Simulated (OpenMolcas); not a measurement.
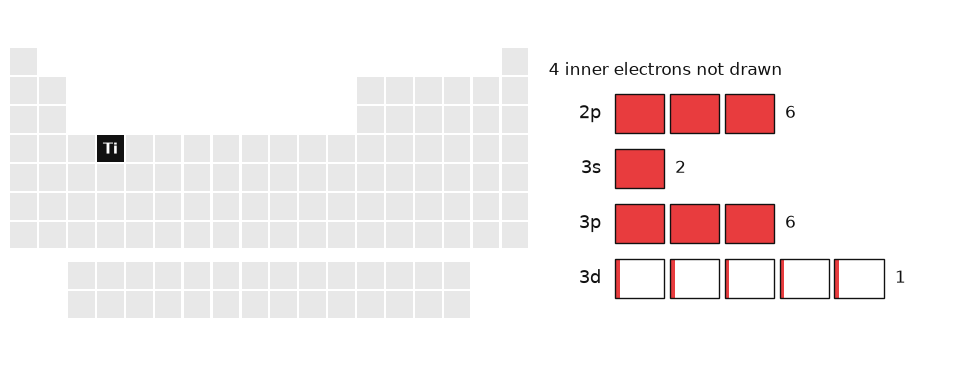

Left, the place of titanium in the periodic table; right, the outer shells of the leading configuration of the lowest level: a box for each of the 2l + 1 orbitals, shaded by the share of the shell that is filled, with the electron count at the right.

Multiconfigurational calculation for Ti³⁺

- system: Ti³⁺, among 6 point charges of −2.2 e at 1.96 Å, octahedron (Oh), whose field is part of the energies.
- method: state-averaged CASSCF, active space 1 electron in the shell 3d, basis ANO-RCC-VDZP, DKH2 scalar Hamiltonian, spin-orbit coupling by RASSI with atomic mean-field integrals (OpenMolcas)

Input file:
```
&GATEWAY
Coord
1

Ti 0.0 0.0 0.0
Basis=ANO-RCC-VDZP
Group=XYZ
NoMove
AngMom=0.0 0.0 0.0
AMFI
XField
3 Angstrom 0
1.960000 0.000000 0.000000 -2.200000
0.000000 1.960000 0.000000 -2.200000
0.000000 0.000000 1.960000 -2.200000
&SEWARD
&RASSCF
FileOrb=start.orb
Symmetry=1
Spin=2
nActEl=1 0 0
Inactive=3 6
Ras2=5 0
CIRoot=5 5 1
SDav=5
CIMx=300
Iter=120 100
PrWF=0.3
OrbListing=Nothing
MaxOrb=0
>>> COPY $Project.JobIph JOB001
&RASSI
NrOfJobIphs=1 5
1 2 3 4 5
IphNames
JOB001
EJob
SpinOrbit
DIPRint=1.0
SOCoupling=1000.0
Subsets=2
Property=9
'ANGMOM' 1 'ANGMOM' 2 'ANGMOM' 3 'MLTPL  1' 1 'MLTPL  1' 2 'MLTPL  1' 3
'AMFI' 1 'AMFI' 2 'AMFI' 3
SOProperty=3
'ANGMOM' 1 'ANGMOM' 2 'ANGMOM' 3
```

The file start.orb holds starting orbitals from an earlier step. A driver script formed the levels outside the program, from RASSI's spin-orbit matrix and the active-space energies, averaged over the components of each term or state.

The program's output (extracts):
```
--- SEWARD ---
Basis set label: TI.ANO-RCC...5S4P2D1F.

      Electronic valence basis set:
      ------------------
      Associated Effective Charge  22.000000 au
      Associated Actual Charge     22.000000 au
      Nuclear Model: Point charge

      Shell  nPrim  nBasis  Cartesian Spherical Contaminant
         s      21       5        X
         p      15       4        X
         d      10       2                 X
         f       6       1                 X
                  Relativistic Douglas-Kroll-Hess integrals:
                    - DKH order of Hamiltonian: 2
                    - DKH order of Properties : 0
                  Atomic mean-field integrals
--- RASSCF ---
Wave function specifications:
      -----------------------------

      Number of closed shell electrons          18
      Number of electrons in active shells       1
      Max number of holes in RAS1 space          0
      Max nr of electrons in RAS3 space          0
      Number of inactive orbitals                9
      Number of active orbitals                  5
      Number of secondary orbitals              20
      Spin quantum number                      0.5
      State symmetry                             1
Orbital specifications:
      -----------------------

      Symmetry species                           1   2
                                                ag  au
      Frozen orbitals                            0   0
      Inactive orbitals                          3   6
      Active orbitals                            5   0
      RAS1 orbitals                              0   0
      RAS2 orbitals                              5   0
      RAS3 orbitals                              0   0
      Secondary orbitals                         7  13
      Deleted orbitals                           0   0
      Number of basis functions                 15  19
      Number of CSFs                             5
      Number of root(s) required                 5
      Iter CI   SX   CI       RASSCF       Energy    max ROT     max BLB   max BLB  Level Ln srch  Step   QN
          iter iter root      energy       change     param      element    value   shift minimum  type update
 Nr of preliminary CI iterations:   1
        1   1    6    0  -861.70427244    0.00E+00  -1.92E-01*   5  11 2 -2.36E-01*  0.52   0.00    SX    NO
        2   1    5    0  -861.77352289   -6.93E-02*  4.40E-02    4  10 2  3.50E-02*  0.61   0.00    SX    NO
        3   1    5    0  -861.77598805   -2.47E-03* -1.57E-02    6  12 2  9.78E-03*  0.62   0.00    SX    NO
        4   1    4    0  -861.77629614   -3.08E-04* -5.30E-03    6  12 2  3.72E-03*  0.62   0.00    SX    NO
        5   1    4    0  -861.77633925   -4.31E-05*  3.26E-03    4  10 2  1.39E-03*  0.62   1.62    LS   YES
        6   1    4    0  -861.77634670   -7.45E-06* -5.75E-04    4   7 2 -3.37E-04*  0.62   1.01    QN   YES
        7   1    4    0  -861.77634711   -4.12E-07* -3.41E-04    4   7 2 -1.34E-04*  0.62   1.59    LS   YES
        8   1    4    0  -861.77634718   -6.63E-08*  2.60E-05    3  10 1 -2.55E-05   0.62   1.00    QN   YES
        9   1    3    0  -861.77634718   -8.58E-10  -9.73E-07    3  10 1 -6.26E-06   0.62   1.12    QN   YES
      Convergence after  9 iterations
       10   1    3    0  -861.77634718   -3.00E-11  -9.73E-07    3  10 1 -7.46E-07   0.62   1.12    QN   YES
      Natural orbitals and occupation numbers for root  1
      sym 1:   1.000000   0.000000   0.000000   0.000000   0.000000
      Natural orbitals and occupation numbers for root  2
      sym 1:  -0.000000   0.000000   0.000000   1.000000   0.000000
      Natural orbitals and occupation numbers for root  3
      sym 1:   0.000000   1.000000   0.000000   0.000000   0.000000
::    RASSCF root number  1 Total energy:   -861.79342190
::    RASSCF root number  2 Total energy:   -861.79342190
::    RASSCF root number  3 Total energy:   -861.79342190
::    RASSCF root number  4 Total energy:   -861.75073509
::    RASSCF root number  5 Total energy:   -861.75073509
--- RASSI ---
SPIN-FREE ENERGIES:
  (Shifted by EMIN (a.u.) =       -861.7934219017)

 SF State       Relative EMIN(au)   Rel lowest level(eV)    D:o, cm**(-1)      L_eff

     1             0.0000000000        0.0000000000              0.0000         2.0
     2             0.0000000000        0.0000000000              0.0000         2.0
     3             0.0000000000        0.0000000000              0.0000         2.0
     4             0.0426868114        1.1615673117           9368.6722         2.0
     5             0.0426868114        1.1615673117           9368.6722         2.0
     Dipole printing threshold changed to   1.00000000E+00
Eigenvalues of complex Hamiltonian:
   -----------------------------------
  (Shifted by EMIN (a.u.) =       -861.7934219017)

 SO State       Relative EMIN(au)   Rel lowest level(eV)    D:o, cm**(-1)     J-value

     1            -0.0003327559        0.0000000000              0.0000         1.7
     2            -0.0003327559        0.0000000000              0.0000         1.6
     3            -0.0003327559        0.0000000000              0.0000         1.4
     4            -0.0003327559        0.0000000000              0.0000         1.3
     5             0.0006334133        0.0262908019            212.0496         2.0
     6             0.0006334133        0.0262908019            212.0496         2.0
     7             0.0427028606        1.1710587814           9445.2261         2.1
     8             0.0427028606        1.1710587814           9445.2261         2.1
     9             0.0427028606        1.1710587814           9445.2261         1.2
    10             0.0427028606        1.1710587814           9445.2261         1.2
Weights of the five most important spin-orbit-free states for each spin-orbit state.

 SO State  Total energy (au)           Spin-free states, spin, and weights
 -------------------------------------------------------------------------------------------------------
    1        -0.000333       3 0.5  0.6664    2 0.5  0.1667    1 0.5  0.1666    5 0.5  0.0003    4 0.5  0.0001
    2        -0.000333       2 0.5  0.5243    1 0.5  0.2562    3 0.5  0.2192    5 0.5  0.0002    4 0.5  0.0001
    3        -0.000333       3 0.5  0.4472    1 0.5  0.4102    2 0.5  0.1422    4 0.5  0.0002    5 0.5  0.0001
    4        -0.000333       1 0.5  0.5000    2 0.5  0.4997    4 0.5  0.0003    5 0.5  0.0001    3 0.5  0.0000
    5         0.000633       2 0.5  0.3333    3 0.5  0.3333    1 0.5  0.3333    5 0.5  0.0000    4 0.5  0.0000
    6         0.000633       3 0.5  0.3333    1 0.5  0.3333    2 0.5  0.3333    4 0.5  0.0000    5 0.5  0.0000
    7         0.042703       5 0.5  0.9996    2 0.5  0.0002    3 0.5  0.0002    1 0.5  0.0000    4 0.5  0.0000
    8         0.042703       5 0.5  0.9996    2 0.5  0.0002    3 0.5  0.0002    1 0.5  0.0000    4 0.5  0.0000
    9         0.042703       4 0.5  0.9996    1 0.5  0.0002    3 0.5  0.0001    2 0.5  0.0001    5 0.5  0.0000
   10         0.042703       4 0.5  0.9996    1 0.5  0.0002    3 0.5  0.0001    2 0.5  0.0001    5 0.5  0.0000
 -------------------------------------------------------------------------------------------------------
```

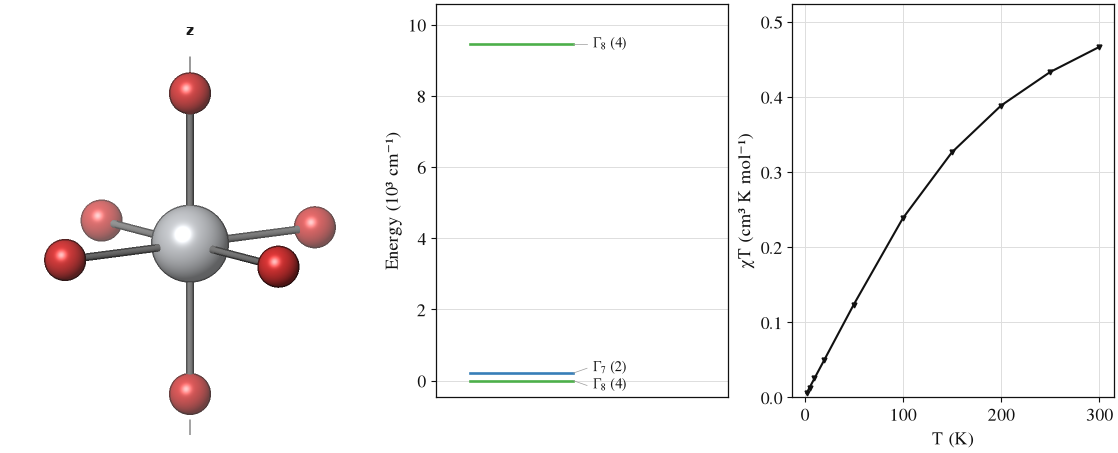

Ti³⁺ (3d) among 6 point charges of −2.2 e at 1.96 Å, arranged as: octahedron (Oh), with its levels and susceptibility. Labels give the representation in O, Td, D4 or D3 as the site allows (double group for half-integer spin) where it could be assigned and, in brackets, the degeneracy; spin-free states, where drawn, share the zero of the spin-orbit levels. Powder susceptibility by Van Vleck's formula. The ground level is Γ₈, 4-fold degenerate, 100 % from states of spin multiplicity 2. The next level lies at 212 cm⁻¹ (Γ₇). χT is 0.00563 cm³ K mol⁻¹ at 2 K and 0.467 at 300 K, an effective moment of 1.93 μB.

Summary:

- outcome: converged
- energy of the lowest spin-free term: −861.79342 hartree
- energy of the lowest spin-orbit level: −861.79375 hartree
- largest spread among components of a term: 0.0 cm⁻¹
- hardware: 1 CPU thread, shared host
- wall time: 0.93 s

Notes:

Caveats: point charges lack covalency, field too small at true ligand charges.
